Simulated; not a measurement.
# Charge states of V_F(1) in SnF₄

An F vacancy (V_F(1)) in SnF₄ (I4/mmm), in a supercell of 90 atoms, by r²SCAN. The number in brackets tells inequivalent sites apart, in the order of the run's input. Zero on the horizontal axis is the valence edge.

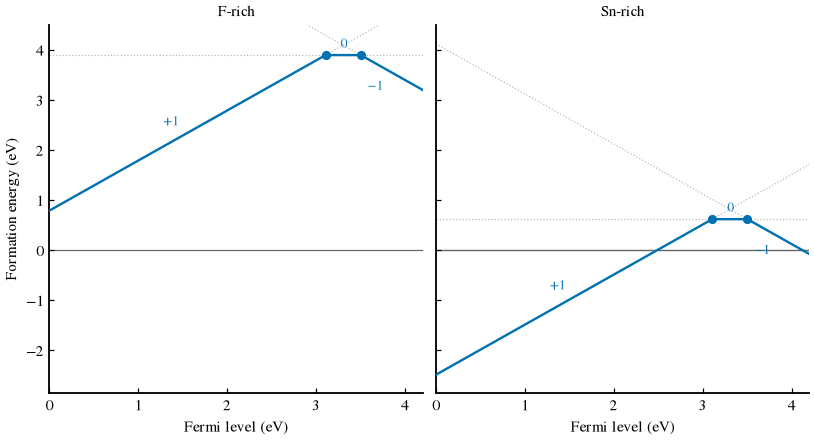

From the valence edge to the conduction edge the lowest charge state goes +1 → 0 → −1. The transition levels are ε(+1/0) = 3.11 eV and ε(0/−1) = 3.50 eV above the valence edge. Going from F-rich to Sn-rich conditions lowers all formation energies by 3.28 eV and leaves the transition levels where they are. Dotted lines continue the other charge states. Under Sn-rich conditions the energy falls below zero for some positions of the Fermi level, where the crystal would take up the defect by itself. Each limit is set by that element alone; where another compound of these elements is stable, the true range is narrower. Charge states from +1 to −1 were run. Charged states carry corrections for the periodic images and the potential's zero, of up to 0.31 eV. The gap is 4.20 eV in r²SCAN, as a rule still less than the measured one. Whether SnF₄ takes this structure at room conditions isn't tested here.

Values given without a source come from calculations.

Measured cost of this study's runs, whether or not they are used above, on shared hosts:

| run | level | formula | atoms | charge | k-mesh | cutoff | hardware | wall time |
| --- | --- | --- | --- | --- | --- | --- | --- | --- |
| cell relaxation | r2SCAN | SnF4 | 5 | 0 | 10×10×10 | 500 eV | 32 threads of Arm Neoverse V2 | 3.9 s |
| relaxation of atoms | r2SCAN | Sn18F71 | 89 | -1 | 1×1×1 | 500 eV | 1 × NVIDIA GB200 with 32 threads of Arm Neoverse V2 | 5.7 s |
| relaxation of atoms | r2SCAN, spin-polarised | Sn18F71 | 89 | 0 | 1×1×1 | 500 eV | 1 × NVIDIA GB200 with 32 threads of Arm Neoverse V2 | 5.6 s |
| relaxation of atoms | r2SCAN | Sn18F71 | 89 | +1 | 1×1×1 | 500 eV | 1 × NVIDIA GB200 with 32 threads of Arm Neoverse V2 | 5.4 s |
| SCF, from a saved state | r2SCAN | Sn18F71 | 89 | -1 | 1×1×1 | 500 eV | 1 × NVIDIA GB200 with 32 threads of Arm Neoverse V2 | 1.9 s |
| SCF and fields at the nuclei, from a saved state | r2SCAN, spin-polarised | Sn18F71 | 89 | 0 | 1×1×1 | 500 eV | 1 × NVIDIA GB200 with 32 threads of Arm Neoverse V2 | 4.9 s |
| SCF, from a saved state | r2SCAN | Sn18F71 | 89 | +1 | 1×1×1 | 500 eV | 1 × NVIDIA GB200 with 32 threads of Arm Neoverse V2 | 2.6 s |
| SCF and bands | r2SCAN | SnF4 | 5 | 0 | 3×3×2 | 500 eV | 32 threads of Arm Neoverse V2 | 1.4 s |
| place-levels (post-processing) | r2SCAN | Sn18F71 | 89 | 0 | – | – | 32 threads of Arm Neoverse V2 | 0.18 s |

Each time is that of one step. Some steps read the files of earlier runs, which need not all be listed here.
